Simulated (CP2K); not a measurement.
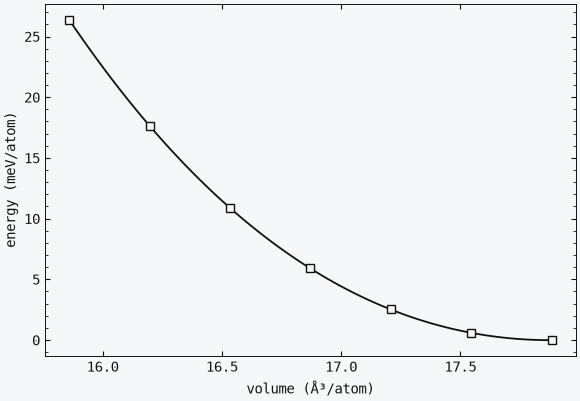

Plotted: energy against volume.

Method: DFT in Gaussian orbitals with a plane-wave density, no spin polarisation; energies at scaled volumes of the given cell, shape and fractions fixed, counted from the fit's minimum, third-order Birch-Murnaghan fit (CP2K 2026.2). Level: PBE.

### For which of these solids was it computed?
A. Ga₃Se, Pm-3m (No. 221)
B. SiO₂, P3_121 (No. 152)
C. LiCl, Fm-3m (No. 225)

C, LiCl: energy from 0.00 meV/atom to 26.37 meV/atom, V0 17.88 Å³/atom, B0 30.1 GPa. The others give: SiO₂, energy from 0.30 meV/atom to 59.86 meV/atom, V0 12.96 Å³/atom, B0 178 GPa; Ga₃Se, energy from 0.00 meV/atom to 9.82 meV/atom, V0 21.75 Å³/atom, B0 36.2 GPa.

For LiCl, limits of the calculation: the fit and the printed pressures don't fully agree, or the minimum lies near the end of the range.

For SiO₂, limits of the calculation: shape and atomic fractions are frozen while scaling, which makes layered, chain and framework solids too stiff.

Timing: 3 timed runs behind this (PBE equation of state; inputs of 2 to 9 atoms) needed 2.2 to 6.8 min of wall time each, on 1 to 3 threads of various AMD EPYC, Arm Neoverse and Intel Xeon processors. The hosts were shared, so the times are rough.
